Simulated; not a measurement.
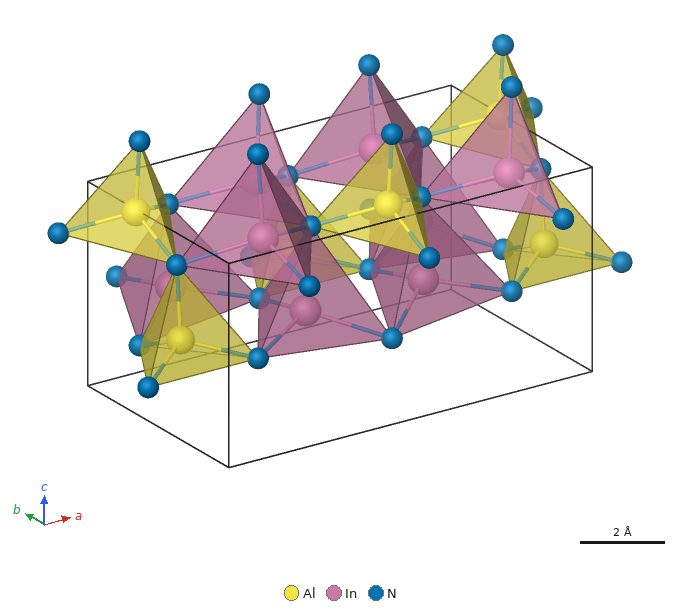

Figure 1. The structure (polyhedral view of the cell 2 times as large as that of the calculation, set on its symmetry axes, seen at an oblique angle; polyhedra are completed across the faces of the cell).

Run report: AlIn$_{2}$N$_{3}$, single-point calculation

System: AlIn$_{2}$N$_{3}$ (Cmc2₁, 12 atoms in the cell).
Method: DFT, r2SCAN, plane waves, PAW, no spin polarisation.

The structure derives from a Materials Project entry. Some settings of this run were made unusual or wrong on purpose.

Input file
```yaml
crystal:
  lattice:
    - [5.2565694848, -3.0248829139, 0.0]
    - [5.2565694848, 3.0248829139, 0.0]
    - [0.0, 0.0, 5.3199038287]
  atoms:
    - { symbol: Al, position: [0.341432401, 0.658567599, 0.9878452645] }
    - { symbol: Al, position: [0.658567599, 0.341432401, 0.4878452645] }
    - { symbol: In, position: [0.9890718584, 0.3349557501, 0.9792197227] }
    - { symbol: In, position: [0.6650442499, 0.0109281416, 0.9792197227] }
    - { symbol: In, position: [0.0109281416, 0.6650442499, 0.4792197227] }
    - { symbol: In, position: [0.3349557501, 0.9890718584, 0.4792197227] }
    - { symbol: "N", position: [0.9685958052, 0.3333394025, 0.3906266029] }
    - { symbol: "N", position: [0.6666605975, 0.0314041948, 0.3906266029] }
    - { symbol: "N", position: [0.0314041948, 0.6666605975, 0.8906266029] }
    - { symbol: "N", position: [0.3333394025, 0.9685958052, 0.8906266029] }
    - { symbol: "N", position: [0.3677477733, 0.6322522267, 0.3444620844] }
    - { symbol: "N", position: [0.6322522267, 0.3677477733, 0.8444620844] }
basis:
  ecutwfc: "80 eV"
kpoints:
  mp_grid: { grid: [6, 6, 6] }
hamiltonian:
  xc: r2scan
scf:
  occupations: { method: gaussian, width: 0.02 }
  max_iter: 100
output:
  forces: true
  eigenvalues: true
  stress: true
```

Run on 2 threads of Intel Xeon @ 2.50GHz (Skylake/Cascade Lake), 32 GiB of memory available, shared host.

Command:
```bash
dft run input.yaml --threads 2 --pin off --max-ram 5120MiB --backend cpu --events-out ev --progress --plain --runs-dir out
```

Output
```
Warning: basis.ecutwfc = 80 eV is below the records' recommended 500 eV, and the density's cutoff is lower with it unless basis.ecutrho_ratio is high enough to keep the records' density cutoff: compare with a run at a higher cutoff
Engine: dft, x86_64-unknown-linux-gnu
Pseudopotentials: kind: paw
Pseudopotential: Al, paw, valence charge 3, recommended cutoff 500 eV (meta_gga), Al.paw
Pseudopotential: In, paw, valence charge 13, recommended cutoff 500 eV (meta_gga), In.paw
Pseudopotential: N, paw, valence charge 5, recommended cutoff 500 eV (meta_gga), N.paw
Functional definition: r2SCAN
  parameter k0 = 0.174
  parameter k1 = 0.065
  parameter a1 = 4.9479
  exchange = r2scan_x(k0 = k0, k1 = k1, a1 = a1)
  correlation = r2scan_c
Crystal: 12 atoms, lattice volume = 169.178 Å³
Basis set: ecut = 80 eV, 277 PW (Γ), exchange–correlation on 72×72×64 points (64 copies of the dense FFT grid, shifted against one another)
Bands: 56, of which v1, the nominal top of the filled ones, is band 44 counted from 1 (43 counted from 0)
Symmetry: 4 space group operations
Space group: Cmc21 (ITA 36), of the structure as read, at distance tolerance 5.5e-5 Å
k-points: 52 of 216 (time reversal used)
Non-local potential: Al, projectors of the file, l = 0: 2, l = 1: 2, l = 2: 1
Non-local potential: In, projectors of the file, l = 0: 2, l = 1: 2, l = 2: 2, l = 3: 2
Non-local potential: N, projectors of the file, l = 0: 2, l = 1: 2, l = 2: 1
PAW form: soft (Blöchl's): semilocal exchange-correlation on the pseudo side does not see the compensation charge
PAW frozen core: Al, regenerated for the run's functional (the file was generated under x = pbe(κ = 0.804, μ = 0.2195149727645171), c = pbe(β = 0.06672455060314922))
PAW frozen core: In, regenerated for the run's functional (the file was generated under x = pbe(κ = 0.804, μ = 0.2195149727645171), c = pbe(β = 0.06672455060314922))
PAW frozen core: N, regenerated for the run's functional (the file was generated under x = pbe(κ = 0.804, μ = 0.2195149727645171), c = pbe(β = 0.06672455060314922))
PAW one-centre angular grid: Al, 302 points (default); XC on 160 Gauss nodes
PAW one-centre angular grid: In, 590 points (default); XC on 289 of its mesh's 2783 points in the sphere
PAW one-centre angular grid: N, 302 points (default); XC on 160 Gauss nodes
Initial density: superposition of atomic densities (neutral atoms: chi_scale 0, normalization atom), corrected by the library's trained network
Initial wavefunctions: pseudopotential atomic-orbital guess
Functional: x = r2scan, c = r2scan; τ floored in thin density (d = 2e-4 eV/Å³)
SCF iter   1: F=—  HF=-24898.729455 eV  |F-HF|=—  |Δ(HF+E_count)|=         —  Δρ=9.68e-1  dr2=1.59e3  dr2_τ=2.33e1  ethr=1.77e-3  ⟨swp⟩=8.2  Hψ=14277  notcnv=0  defer=3
preconditioner: auto → Kerker (q_TF=auto, 2.447 Å⁻¹)  [metal: Δε(μ)=0.003 eV  Ē_g=10.855 eV  σ=0.020 eV  W_gap=0.09  n_scr=46 (ndim 8)  ℏωp=26.8 eV  f_vac=0.007  D(μ)=10.11/eV (n_scr^D=94)]
SCF iter   2: F=—  HF=-24382.962263 eV  |F-HF|=—  |Δ(HF+E_count)|=    5.16e2  Δρ=5.71e-1  dr2=4.66e2  dr2_τ=1.97e0  ethr=1.77e-3  ⟨swp⟩=4.3  Hψ=10060  notcnv=0  defer=315
SCF iter   3: F=—  HF=-24132.308112 eV  |F-HF|=—  |Δ(HF+E_count)|=    2.51e2  Δρ=8.45e-2  dr2=2.19e1  dr2_τ=2.40e0  ethr=1.77e-3  ⟨swp⟩=7.5  Hψ=11031  notcnv=0  defer=328
SCF iter   4: F=—  HF=-24131.488250 eV  |F-HF|=—  |Δ(HF+E_count)|=   8.20e-1  Δρ=4.09e-2  dr2=4.30e0  dr2_τ=3.79e-1  ethr=1.77e-3  ⟨swp⟩=5.3  Hψ=7830  notcnv=0  defer=232
automatic band count: iteration 4 solves 54 bands in place of 56: the levels show a gap, and the empty bands left out lie too high to hold charge; the band table lists the bands solved (type scf.n_extra_bands for more)
SCF iter   5: F=—  HF=-24130.702393 eV  |F-HF|=—  |Δ(HF+E_count)|=   7.86e-1  Δρ=9.90e-3  dr2=1.72e-1  dr2_τ=6.18e-3  ethr=1.77e-3  ⟨swp⟩=2.8  Hψ=5147  notcnv=0  defer=172
automatic band count: iteration 5 solves 53 bands in place of 54: the levels show a gap, and the empty bands left out lie too high to hold charge; the band table lists the bands solved (type scf.n_extra_bands for more)
SCF iter   6: F=—  HF=-24130.709764 eV  |F-HF|=—  |Δ(HF+E_count)|=   7.37e-3  Δρ=1.99e-3  dr2=1.41e-2  dr2_τ=4.36e-4  ethr=1.95e-4  ⟨swp⟩=6.1  Hψ=8647  notcnv=0  defer=240
automatic band count: iteration 6 solves 56 bands in place of 53: the levels no longer show a gap clear of their residuals, so the SCF keeps every band
SCF iter   7: F=—  HF=-24130.707853 eV  |F-HF|=—  |Δ(HF+E_count)|=   1.91e-3  Δρ=5.33e-4  dr2=9.37e-4  dr2_τ=4.74e-5  ethr=1.60e-5  ⟨swp⟩=2.9  Hψ=5216  notcnv=0  defer=302
SCF iter   8: F=—  HF=-24130.707666 eV  |F-HF|=—  |Δ(HF+E_count)|=   1.87e-4  Δρ=1.26e-4  dr2=4.81e-5  dr2_τ=1.32e-6  ethr=1.06e-6  ⟨swp⟩=2.2  Hψ=4215  notcnv=0  defer=302
SCF iter   9: F=—  HF=-24130.707663 eV  |F-HF|=—  |Δ(HF+E_count)|=   2.51e-6  Δρ=3.12e-5  dr2=2.40e-6  dr2_τ=6.06e-8  ethr=5.47e-8  ⟨swp⟩=2.3  Hψ=4627  notcnv=0  defer=302
SCF iter  10: F=-24130.707663 eV  HF=-24130.707663 eV  |F-HF|=1.13e-8  |Δ(HF+E_count)|=   2.49e-7  Δρ=5.90e-6  dr2=7.69e-8  dr2_τ=3.25e-9  ethr=1.14e-10  ⟨swp⟩=7.8  Hψ=13569  notcnv=0
SCF 1 converged in 10 iterations: F = -24130.707663 eV  dr2 = 7.69e-8
  greatest PAW one-centre occupation: 1.416 electrons in one spin orbital (limit 2), on the In atom at site 4 (counted from 0), in its partial waves of l = 2
```

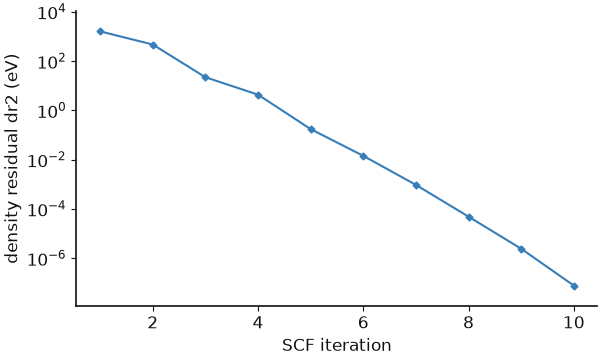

Figure 2. Convergence of the self-consistent field: density residual dr2 against the SCF iteration. The residual falls at every step.

```
SCF converged after 10 iterations
Free energy (F): -24130.707663 eV
Harris-Foulkes:  -24130.707663 eV  (|F-HF|=1.13e-8)
Internal energy: -24130.705829 eV  (E = F + TS)
E sigma→0 (E₀):  -24130.706746 eV
Entropy (-TS):   -0.001834 eV (-0.153 meV/atom)
Fermi energy:    12.136897 eV
--- Per-component energies (eV) ---
  E_band       = 293.536265
  E_kinetic    = 2182.603909
  E_local      = -2860.309026  (includes V_loc(G=0)·N_el)
  E_nonlocal   = 884.548351
  E_hartree    = 855.444881
  E_xc         = -1533.983877
  E_vxc        = -1423.478880  (∫ρ·V_xc dr)
  E_paw        = -17529.074907  (= ΣΔE_a)
  E_vpaw       = -283.344089  (= ΣTr[D̂ρ^β])
  E_aug_tail   = 0.081816  (compensation charges beyond the density's cutoff)
  E_vtau       = 82.539769  (kinetic-family band-sum trace: ∫τ·v_τ [+ j·A + Jᵃ·Aᵃ] dr)
  E_ewald      = -6133.581557
  E_core_change = 3.564580  (= ΣΔE_core)
  E_smearing   = -0.001834  (= −TS)
  E_closure    = -0.000000  (closes the sum)
  Σ components = -24130.707663   (vs F -24130.707663, Δ=0.00e0)
--- Forces (eV/Å), atoms counted from 1 ---
  atom   1  Al     0.00000000    -0.53228939     0.30318485
  atom   2  Al     0.00000000     0.53228939     0.30318485
  atom   3  In    -2.91909053     0.37515950     1.53261047
  atom   4  In     2.91909053     0.37515950     1.53261047
  atom   5  In     2.91909053    -0.37515950     1.53261047
  atom   6  In    -2.91909053    -0.37515950     1.53261047
  atom   7  N      6.82173584    -4.77277711    -4.22550015
  atom   8  N     -6.82173584    -4.77277711    -4.22550015
  atom   9  N     -6.82173584     4.77277711    -4.22550015
  atom  10  N      6.82173584     4.77277711    -4.22550015
  atom  11  N      0.00000000     6.46063135     5.09616563
  atom  12  N      0.00000000    -6.46063135     5.09616563
  max |Σ_I F_I| component: 2.71e-2 eV/Å
--- Stress (GPa, compression-positive) ---
     -118.128003      -0.000000      -0.000000
       -0.000000    -116.311498      -0.000000
       -0.000000      -0.000000     -94.791930
  P = ⅓ Tr σ = -109.7438 GPa (-1097.438 kbar)
--- Band table (eV; the first three rows and the last of 52) ---
  k-point 0: bands = ["-13.0238", "-11.0784", "-10.9004", "-10.8626", "-10.5589", "-10.5217", "-6.9653", "-6.9555", "-6.4142", "-5.0061", "-0.5393", "0.6163", "2.6304", "2.7458", "3.2131", "3.4481", "3.5420", "4.6169", "4.8610", "5.1003", "5.2063", "5.5246", "5.6028", "5.7168", "6.2879", "6.7939", "6.9574", "6.9606", "7.1180", "7.1756", "7.7940", "7.8055", "8.2478", "8.2520", "8.7585", "8.7589", "8.9381", "9.5374", "10.6733", "10.6788", "10.7011", "11.7654", "11.7877", "12.2668", "13.0309", "14.0522", "14.2098", "14.6672", "15.0476", "15.1266", "15.5407", "15.8202", "16.1096", "16.6052", "16.7204", "17.0761"]
  k-point 1: bands = ["-12.9591", "-11.1966", "-10.8659", "-10.8275", "-10.5525", "-10.5192", "-7.0250", "-7.0186", "-6.3242", "-5.1343", "-0.5582", "0.5813", "2.3542", "2.6137", "2.7281", "3.4677", "3.5808", "3.9863", "4.4059", "4.8575", "5.3959", "5.5402", "5.5524", "5.7860", "6.1879", "6.8057", "7.0848", "7.1090", "7.1463", "7.2187", "7.7906", "7.8572", "8.2003", "8.3435", "8.8141", "8.8158", "8.9907", "9.6860", "10.5984", "10.6129", "10.6932", "11.6646", "11.7214", "12.1740", "12.8859", "14.0579", "14.1847", "14.4961", "15.1218", "15.1707", "15.1943", "15.5743", "16.1727", "16.6337", "16.7716", "16.8736"]
  k-point 2: bands = ["-12.6804", "-11.5391", "-10.7923", "-10.7671", "-10.5585", "-10.4989", "-7.2175", "-7.2126", "-6.1056", "-5.4947", "1.2203", "1.2281", "1.2831", "2.3875", "2.5433", "3.4234", "3.5648", "3.6296", "4.9115", "5.3847", "5.6679", "5.9593", "5.9658", "6.0740", "6.2552", "6.5483", "7.5978", "7.7672", "7.8028", "7.8411", "8.4230", "8.6960", "8.7828", "8.8542", "9.0129", "9.1158", "9.4941", "9.6365", "9.9997", "10.3516", "10.6144", "10.6357", "11.3245", "11.5585", "11.5855", "12.4859", "13.6432", "13.7677", "13.9625", "14.6217", "15.5533", "16.0631", "16.1242", "16.3368", "16.8559", "17.3063"]
  k-point 51: bands = ["-11.7199", "-11.7199", "-11.2915", "-11.2915", "-10.7656", "-10.7656", "-6.6979", "-6.6979", "-6.1365", "-6.1365", "1.0730", "1.0730", "1.7603", "1.7603", "3.6844", "3.6844", "3.9838", "3.9838", "4.2733", "4.2733", "5.8318", "5.8318", "6.2742", "6.2742", "6.8719", "6.8719", "7.1350", "7.1350", "8.0657", "8.0657", "8.1200", "8.1200", "8.7161", "8.7161", "8.8046", "8.8046", "9.3209", "9.3209", "10.6463", "10.6463", "10.8749", "10.8749", "10.8771", "10.8771", "12.1074", "12.1074", "12.9479", "12.9479", "13.3152", "13.3152", "14.9504", "14.9504", "15.2774", "15.2774", "17.1461", "17.1461"]
```

Outcome

```csv
quantity,value
outcome,converged
space group (tolerance 0.01 Å),Cmc2₁ (36)
electrons treated,88
free energy,−24130.7077 eV
Fermi energy,12.137 eV
gap on the k-point mesh,none (metallic)
pressure,−109.74 GPa
largest force (length of the vector),9.337 eV/Å
wall time,7.4 s (CPU time 14 s)
peak memory,0.4 GiB
```

What went wrong

A setting was made wrong on purpose: a cutoff far too low (`basis.ecutwfc`). The plane-wave basis is far from complete, so energies, forces and above all the stress are wrong. The run converged all the same; its numbers are those of the faulty input and shouldn't be used. Warnings of the run: the cutoff is below the recommended one.
